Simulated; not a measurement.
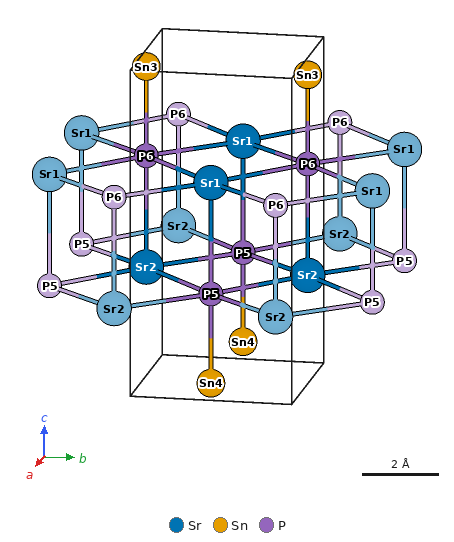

**Figure 1.** The structure as given in the input (ball-and-stick view of the cell of the calculation, seen slightly off an axis; neighbours outside the cell are drawn fainter; atoms are numbered from 1 in the order of the input).

## SrSnP: geometry relaxation (part 1 of 2)

SrSnP (P4/nmm, 6 atoms in the cell), computed with DFT PBE, scalar-relativistic, plane waves, PAW, no spin polarisation.

The structure derives from a Materials Project entry. Figures and captions count atoms from 1; the log counts them from 0 in places.

**What the program printed**
```
Engine: dft, aarch64-unknown-linux-gnu
Pseudopotentials: kind: paw
Pseudopotential: Sr, paw, valence charge 10, recommended cutoff 420 eV (normal), Sr.paw
Pseudopotential: Sn, paw, valence charge 14, recommended cutoff 420 eV (normal), Sn.paw
Pseudopotential: P, paw, valence charge 5, recommended cutoff 420 eV (normal), P.paw
Functional definition: PBE
  parameter kappa = 0.804
  parameter beta = 0.06672455060314922
  exchange = pbe_x(kappa = kappa, mu = beta*pi^2/3)
  correlation = pbe_c(beta = beta)
Crystal: 6 atoms, lattice volume = 172.412 Å³
Basis set: ecut = 420 eV, 3391 PW (Γ), exchange–correlation on 60×60×128 points (8 copies of the dense FFT grid, shifted against one another)
Bands: 35, of which v1, the nominal top of the filled ones, is band 29 counted from 1 (28 counted from 0)
Symmetry: 16 space group operations
Space group: P4/nmm (ITA 129), of the structure as read, at distance tolerance 5.6e-5 Å
k-points: 84 of 600
Non-local potential: Sr, projectors of the file, l = 0: 3, l = 1: 2, l = 2: 2
Non-local potential: Sn, projectors of the file, l = 0: 2, l = 1: 2, l = 2: 2, l = 3: 2
Non-local potential: P, projectors of the file, l = 0: 2, l = 1: 2, l = 2: 2
PAW form: soft (Blöchl's): semilocal exchange-correlation on the pseudo side does not see the compensation charge
PAW one-centre angular grid: Sr, 110 points (default); XC on 64 Gauss nodes
PAW one-centre angular grid: Sn, 590 points (default); XC on 64 Gauss nodes
PAW one-centre angular grid: P, 110 points (default); XC on 64 Gauss nodes
Initial density: superposition of atomic densities (neutral atoms: chi_scale 0, normalization atom), corrected by the library's trained network
Initial wavefunctions: pseudopotential atomic-orbital guess
Functional: x = pbe(κ = 0.804, μ = 0.2195149727645171), c = pbe(β = 0.06672455060314922)
SCF iter   1: F=—  HF=-20652.786820 eV  |F-HF|=—  |Δ(HF+E_count)|=         —  Δρ=1.17e-3  dr2=2.27e-3  ethr=1.77e-3  ⟨swp⟩=12.7  Hψ=17888  notcnv=0  defer=16
preconditioner: auto → Kerker (q_TF=auto, 2.275 Å⁻¹)  [metal: Δε(μ)=0.025 eV  Ē_g=6.643 eV  σ=0.050 eV  W_gap=0.27  n_scr=38 (ndim 8)  ℏωp=13.3 eV  f_vac=0.000  D(μ)=1.65/eV (n_scr^D=2)]
SCF iter   2: F=—  HF=-20652.786464 eV  |F-HF|=—  |Δ(HF+E_count)|=   3.57e-4  Δρ=7.58e-4  dr2=2.26e-3  ethr=3.91e-6  ⟨swp⟩=3.3  Hψ=7054  notcnv=0  defer=65
SCF iter   3: F=—  HF=-20652.786520 eV  |F-HF|=—  |Δ(HF+E_count)|=   5.60e-5  Δρ=3.80e-4  dr2=7.85e-4  ethr=3.89e-6  ⟨swp⟩=1.2  Hψ=2850  notcnv=0  defer=65
SCF iter   4: F=—  HF=-20652.786520 eV  |F-HF|=—  |Δ(HF+E_count)|=   5.42e-8  Δρ=1.00e-4  dr2=7.06e-5  ethr=1.35e-6  ⟨swp⟩=2.0  Hψ=3429  notcnv=0  defer=65
SCF iter   5: F=—  HF=-20652.786498 eV  |F-HF|=—  |Δ(HF+E_count)|=   2.16e-5  Δρ=4.33e-5  dr2=2.35e-5  ethr=1.22e-7  ⟨swp⟩=2.2  Hψ=3716  notcnv=0  defer=65
SCF iter   6: F=—  HF=-20652.786497 eV  |F-HF|=—  |Δ(HF+E_count)|=   1.75e-6  Δρ=2.56e-5  dr2=5.35e-6  ethr=4.05e-8  ⟨swp⟩=1.8  Hψ=3085  notcnv=0  defer=65
SCF iter   7: F=—  HF=-20652.786496 eV  |F-HF|=—  |Δ(HF+E_count)|=   6.98e-7  Δρ=8.64e-6  dr2=8.10e-7  ethr=9.23e-9  ⟨swp⟩=2.0  Hψ=3425  notcnv=0  defer=65
SCF iter   8: F=-20652.786496 eV  HF=-20652.786496 eV  |F-HF|=5.15e-8  |Δ(HF+E_count)|=   1.27e-7  Δρ=2.41e-6  dr2=5.78e-8  ethr=1.72e-10  ⟨swp⟩=13.0  Hψ=16668  notcnv=0
SCF 1 converged in 8 iterations: F = -20652.786496 eV  dr2 = 5.78e-8
  greatest PAW one-centre occupation: 0.991 electrons in one spin orbital (limit 2), on the Sn atom at site 3 (counted from 0), in its partial waves of l = 2
relax step   1: F+E_penalty+E_count = -20652.78649567 eV  Δ(F+E_penalty+E_count) = +0.000e0 eV  max|allowed force component| = 2.380e-1 eV/Å  Δτ_max = 0.0000 Å  P = +0.643 GPa  Ω = 172.412 Å³  fix = [volume]  reactions: volume +0.643 GPa  (8 SCF iters, dr2 threshold 1.00e-7 eV, accepted)
Basis set: ecut = 420 eV, 3375 PW (Γ), exchange–correlation on 60×60×128 points (8 copies of the dense FFT grid, shifted against one another)
Initial density: handed on by an earlier stage of this run
Initial wavefunctions: those handed on with the density
iter 1 solved again at ethr=1.01e-5 eV; its pass at ethr=3.10e-3 eV (dr2=5.89e-3 eV) is discarded
SCF iter   1: F=—  HF=-20652.791638 eV  |F-HF|=—  |Δ(HF+E_count)|=         —  Δρ=1.08e-3  dr2=5.79e-3  ethr=1.01e-5  ⟨swp⟩=3.0  Hψ=17985  notcnv=0
preconditioner: auto → Kerker (q_TF=auto, 2.275 Å⁻¹)  [metal: Δε(μ)=0.018 eV  Ē_g=6.613 eV  σ=0.050 eV  W_gap=0.20  n_scr=38 (ndim 8)  ℏωp=13.3 eV  f_vac=0.000  D(μ)=1.73/eV (n_scr^D=2)]
SCF iter   2: F=—  HF=-20652.790904 eV  |F-HF|=—  |Δ(HF+E_count)|=   7.34e-4  Δρ=6.49e-4  dr2=2.54e-3  ethr=9.99e-6  ⟨swp⟩=1.3  Hψ=2980  notcnv=0
SCF iter   3: F=—  HF=-20652.790408 eV  |F-HF|=—  |Δ(HF+E_count)|=   4.96e-4  Δρ=1.30e-4  dr2=1.66e-4  ethr=4.38e-6  ⟨swp⟩=2.0  Hψ=3585  notcnv=0
SCF iter   4: F=—  HF=-20652.790352 eV  |F-HF|=—  |Δ(HF+E_count)|=   5.59e-5  Δρ=6.69e-5  dr2=3.47e-5  ethr=2.87e-7  ⟨swp⟩=2.3  Hψ=4228  notcnv=0
SCF iter   5: F=—  HF=-20652.790350 eV  |F-HF|=—  |Δ(HF+E_count)|=   2.39e-6  Δρ=2.65e-5  dr2=2.72e-6  ethr=5.99e-8  ⟨swp⟩=2.6  Hψ=5030  notcnv=0
SCF iter   6: F=-20652.790351 eV  HF=-20652.790351 eV  |F-HF|=2.74e-8  |Δ(HF+E_count)|=   5.08e-7  Δρ=8.06e-6  dr2=1.72e-7  ethr=1.03e-9  ⟨swp⟩=10.5  Hψ=15551  notcnv=0
SCF 2 converged in 6 iterations: F = -20652.790351 eV  dr2 = 1.72e-7
relax step   2: F+E_penalty+E_count = -20652.79035055 eV  Δ(F+E_penalty+E_count) = -3.855e-3 eV  max|allowed force component| = 7.615e-2 eV/Å  Δτ_max = 0.0313 Å  P = +0.408 GPa  Ω = 172.412 Å³  energy of the carried Pulay correction = +6.280e-18 eV  fix = [volume]  reactions: volume +0.408 GPa  (6 SCF iters, dr2 threshold 6.00e-7 eV, accepted)
iter 1 solved again at ethr=5.28e-6 eV; its pass at ethr=3.10e-3 eV (dr2=3.06e-3 eV) is discarded
SCF iter   1: F=—  HF=-20652.792459 eV  |F-HF|=—  |Δ(HF+E_count)|=         —  Δρ=8.99e-4  dr2=3.49e-3  ethr=5.28e-6  ⟨swp⟩=3.4  Hψ=16921  notcnv=0
preconditioner: auto → Kerker (q_TF=auto, 2.275 Å⁻¹)  [metal: Δε(μ)=0.014 eV  Ē_g=6.624 eV  σ=0.050 eV  W_gap=0.15  n_scr=38 (ndim 8)  ℏωp=13.3 eV  f_vac=0.000  D(μ)=1.69/eV (n_scr^D=2)]
SCF iter   2: F=—  HF=-20652.792043 eV  |F-HF|=—  |Δ(HF+E_count)|=   4.16e-4  Δρ=5.36e-4  dr2=1.24e-3  ethr=5.28e-6  ⟨swp⟩=1.1  Hψ=2948  notcnv=0
SCF iter   3: F=—  HF=-20652.791824 eV  |F-HF|=—  |Δ(HF+E_count)|=   2.19e-4  Δρ=9.00e-5  dr2=4.70e-5  ethr=2.14e-6  ⟨swp⟩=2.6  Hψ=4826  notcnv=0
SCF iter   4: F=—  HF=-20652.791798 eV  |F-HF|=—  |Δ(HF+E_count)|=   2.64e-5  Δρ=3.73e-5  dr2=7.37e-6  ethr=8.11e-8  ⟨swp⟩=2.3  Hψ=4303  notcnv=0
SCF iter   5: F=—  HF=-20652.791797 eV  |F-HF|=—  |Δ(HF+E_count)|=   1.05e-6  Δρ=1.41e-5  dr2=7.74e-7  ethr=1.27e-8  ⟨swp⟩=2.7  Hψ=5280  notcnv=0
SCF iter   6: F=-20652.791797 eV  HF=-20652.791797 eV  |F-HF|=4.16e-8  |Δ(HF+E_count)|=   6.80e-8  Δρ=4.25e-6  dr2=8.54e-8  ethr=6.25e-10  ⟨swp⟩=9.9  Hψ=14626  notcnv=0
SCF 3 converged in 6 iterations: F = -20652.791797 eV  dr2 = 8.54e-8
relax step   3: F+E_penalty+E_count = -20652.79179657 eV  Δ(F+E_penalty+E_count) = -1.446e-3 eV  max|allowed force component| = 4.640e-2 eV/Å  Δτ_max = 0.0187 Å  P = +0.428 GPa  Ω = 172.412 Å³  energy of the carried Pulay correction = -9.421e-18 eV  fix = [volume]  reactions: volume +0.428 GPa  (6 SCF iters, dr2 threshold 3.62e-7 eV, accepted)
iter 1 solved again at ethr=2.33e-7 eV; its pass at ethr=3.10e-3 eV (dr2=1.35e-4 eV) is discarded
SCF iter   1: F=—  HF=-20652.792064 eV  |F-HF|=—  |Δ(HF+E_count)|=         —  Δρ=1.90e-4  dr2=1.47e-4  ethr=2.33e-7  ⟨swp⟩=2.6  Hψ=15619  notcnv=0
preconditioner: auto → Kerker (q_TF=auto, 2.275 Å⁻¹)  [metal: Δε(μ)=0.024 eV  Ē_g=6.623 eV  σ=0.050 eV  W_gap=0.26  n_scr=38 (ndim 8)  ℏωp=13.3 eV  f_vac=0.000  D(μ)=1.72/eV (n_scr^D=2)]
SCF iter   2: F=—  HF=-20652.792049 eV  |F-HF|=—  |Δ(HF+E_count)|=   1.49e-5  Δρ=1.17e-4  dr2=6.44e-5  ethr=2.33e-7  ⟨swp⟩=1.0  Hψ=2940  notcnv=0
SCF iter   3: F=—  HF=-20652.792008 eV  |F-HF|=—  |Δ(HF+E_count)|=   4.05e-5  Δρ=2.04e-5  dr2=1.82e-6  ethr=1.11e-7  ⟨swp⟩=2.6  Hψ=4723  notcnv=0
SCF iter   4: F=—  HF=-20652.792008 eV  |F-HF|=—  |Δ(HF+E_count)|=   1.36e-7  Δρ=6.29e-6  dr2=4.07e-7  ethr=3.14e-9  ⟨swp⟩=2.4  Hψ=4171  notcnv=0
SCF iter   5: F=-20652.792008 eV  HF=-20652.792008 eV  |F-HF|=1.49e-8  |Δ(HF+E_count)|=   6.03e-8  Δρ=2.53e-6  dr2=2.64e-8  ethr=2.32e-10  ⟨swp⟩=9.1  Hψ=13861  notcnv=0
SCF 4 converged in 5 iterations: F = -20652.792008 eV  dr2 = 2.64e-8
relax step   4: F+E_penalty+E_count = -20652.79200800 eV  Δ(F+E_penalty+E_count) = -2.114e-4 eV  max|allowed force component| = 6.761e-3 eV/Å  Δτ_max = 0.0049 Å  P = +0.452 GPa  Ω = 172.412 Å³  fix = [volume]  reactions: volume +0.452 GPa  (5 SCF iters, dr2 threshold 1.35e-7 eV, accepted)
Initial wavefunctions: pseudopotential atomic-orbital guess (no wavefunctions were taken with the density)
iter 1 solved again at ethr=1.50e-6 eV; its pass at ethr=3.10e-3 eV (dr2=8.68e-4 eV) is discarded
SCF iter   1: F=—  HF=-20652.792041 eV  |F-HF|=—  |Δ(HF+E_count)|=         —  Δρ=5.17e-6  dr2=5.47e-8  ethr=1.50e-6  ⟨swp⟩=4.0  Hψ=25995  notcnv=0
eigensolver tolerance schedule: the retry pair's looser diagonalisation over-reported the residual by 15869.36 of it (diagonalisation noise at an unbounded share of the residual, at the tolerance the schedule requests for it); recorded, not acted on — ethr = c·dr2/N_el stays at c = 1.0e-1
preconditioner: auto → Kerker (q_TF=auto, 2.275 Å⁻¹)  [metal: Δε(μ)=0.022 eV  Ē_g=6.623 eV  σ=0.050 eV  W_gap=0.24  n_scr=38 (ndim 8)  ℏωp=13.3 eV  f_vac=0.000  D(μ)=1.71/eV (n_scr^D=2)]
SCF iter   2: F=—  HF=-20652.792020 eV  |F-HF|=—  |Δ(HF+E_count)|=   2.06e-5  Δρ=3.77e-6  dr2=2.45e-8  ethr=9.43e-11  ⟨swp⟩=4.6  Hψ=8746  notcnv=0
SCF iter   3: F=—  HF=-20652.792020 eV  |F-HF|=—  |Δ(HF+E_count)|=   2.31e-9  Δρ=2.46e-6  dr2=1.37e-8  ethr=4.23e-11  ⟨swp⟩=2.1  Hψ=5075  notcnv=0
SCF iter   4: F=—  HF=-20652.792020 eV  |F-HF|=—  |Δ(HF+E_count)|=   2.52e-9  Δρ=1.27e-6  dr2=3.22e-9  ethr=2.36e-11  ⟨swp⟩=2.0  Hψ=5208  notcnv=0
SCF iter   5: F=—  HF=-20652.792020 eV  |F-HF|=—  |Δ(HF+E_count)|=  6.77e-10  Δρ=9.57e-7  dr2=1.15e-9  ethr=5.55e-12  ⟨swp⟩=2.1  Hψ=5092  notcnv=0
SCF iter   6: F=—  HF=-20652.792020 eV  |F-HF|=—  |Δ(HF+E_count)|=  3.71e-10  Δρ=4.41e-7  dr2=2.52e-10  ethr=1.97e-12  ⟨swp⟩=2.0  Hψ=4028  notcnv=0
SCF iter   7: F=-20652.792020 eV  HF=-20652.792020 eV  |F-HF|=4.37e-11  |Δ(HF+E_count)|=  6.55e-11  Δρ=2.03e-7  dr2=4.85e-11  ethr=1.00e-12  ⟨swp⟩=8.5  Hψ=12133  notcnv=0
SCF 5 converged in 7 iterations: F = -20652.792020 eV  dr2 = 4.85e-11
relax step   5: F+E_penalty+E_count = -20652.79202028 eV  Δ(F+E_penalty+E_count) = -1.229e-5 eV  max|allowed force component| = 6.854e-3 eV/Å  Δτ_max = 0.0000 Å  P = +0.452 GPa  Ω = 172.412 Å³  fix = [volume]  reactions: volume +0.452 GPa  stress off target by 3.40e-2 GPa on what of the cell is left free  SCF on the basis re-selected at this cell (its energy is not comparable with the rows above)  (7 SCF iters)
```

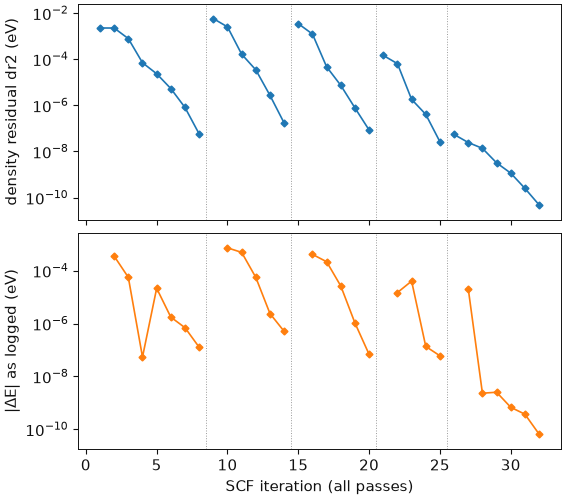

**Figure 2.** Convergence of the self-consistent field: density residual dr2 and size of the energy change against the SCF iteration. The dotted lines part the SCF passes of the relaxation: geometry steps, rejected trials and re-solves on a re-selected basis. The 5 passes take 5 to 8 iterations each, 32 in all.

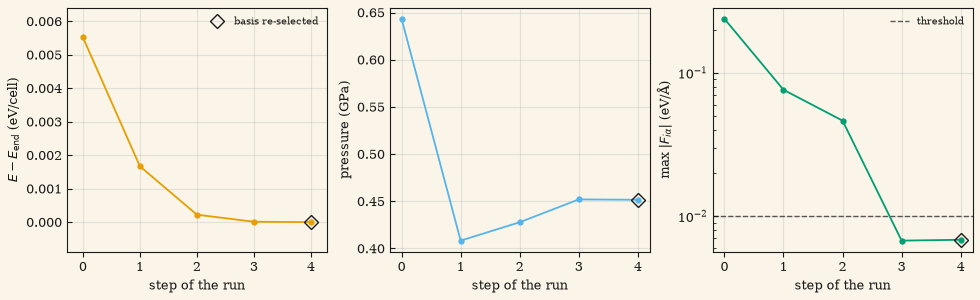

**Figure 3.** Progress of the relaxation, step by step (the first geometry is step 0 here and step 1 in the log).

Cost: the PBE fixed-volume relaxation behind this (6 atoms in its input) needed 49 s on 4 threads of Arm Neoverse V1, with a peak memory of 0.76 GiB. Launch command: `dft run input.yaml --threads 4 --pin off --max-ram 10240MiB --backend cpu --events-out ev --progress --plain --runs-dir out`. The host was shared, and the program was a development build.
